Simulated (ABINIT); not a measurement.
# Which axis? Three views of HfTe₂

HfTe₂ in the trigonal space group P3̄m1, with a = 3.882 Å and c = 6.615 Å. The picture shows the structure after relaxing cell and atoms with PBEsol in ABINIT.

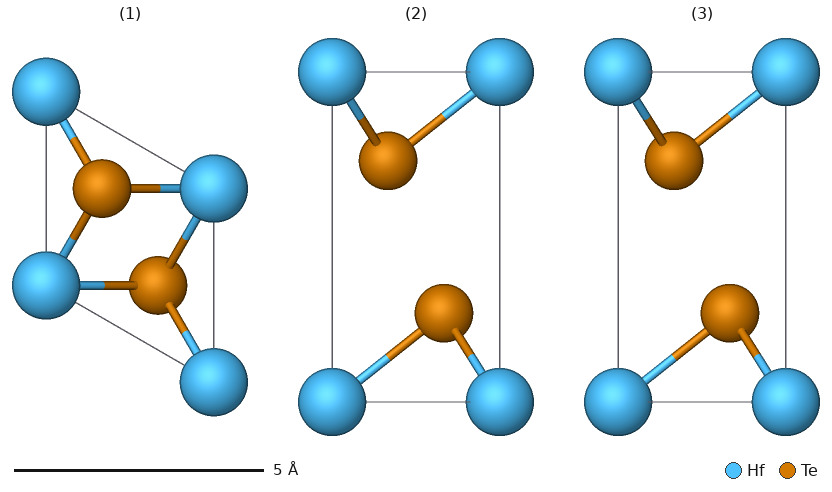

**Which panel looks down c?** Panel (1). Down c the outline of a hexagonal cell is a rhombus with angles of 60° and 120°, 3.88 Å on a side. The other two show rectangles of 3.36 by 6.62 Å, since a and b make an angle of 120° and so one of them is seen foreshortened.

Atoms that lie behind one another merge in such a view: the 10 balls drawn show at 6 places down a, 6 places down b and 6 places down c.

Measured cost: 14 min on 4 MPI ranks of Arm Neoverse V1, shared host (ABINIT, relax cell and atoms, PBEsol, HfTe2, 3 atoms, k-mesh 12×12×6, cutoff 544.2 eV).
